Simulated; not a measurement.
# Heat capacity of CdS from its phonons

CdS in the cubic space group Fm3̄m; a = 5.339 Å. The phonons behind the curve were computed with LDA by density-functional perturbation theory on 3 × 3 × 3 wavevectors, at the computed lattice constants.

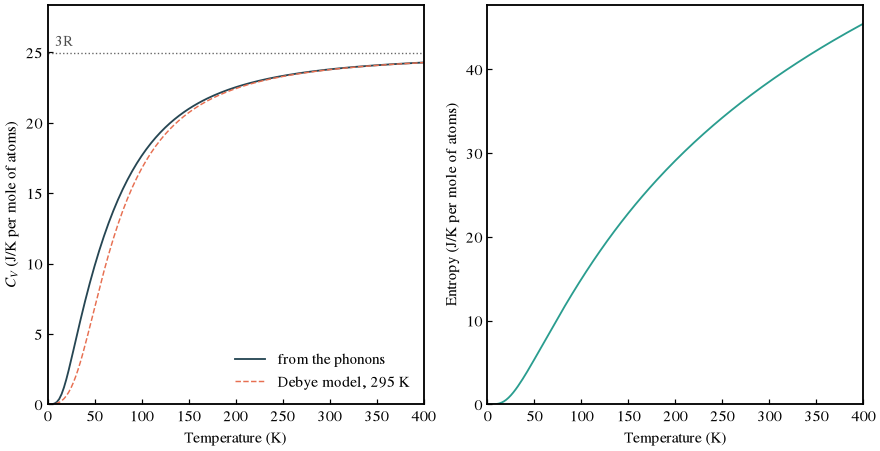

At 300 K the heat capacity is 23.8 J/K per mole of atoms, 95 % of the classical 3R = 24.9. It passes half of the classical value at 63 K. The highest phonon frequency is 299 cm⁻¹, which corresponds to 430 K: far below that temperature the stiffest modes are hardly excited. The dashed line is a Debye model with 295 K, taken from the second moment of the spectrum. It departs most near 42 K, where it is 3.1 J/K lower than the sum over the computed modes. The vibrational entropy at 300 K is 38.5 J/K per mole of atoms. All of this is harmonic, at constant volume.

CdS normally takes another structure (P6₃mc).

The run (DFPT phonons, LDA, CdS, 2 atoms, k-mesh 12×12×12, cutoff 420 eV, q-mesh 3×3×3) took 2.5 min on 2 threads of Intel Xeon Platinum 8375C at 2.90GHz (Ice Lake), shared host.
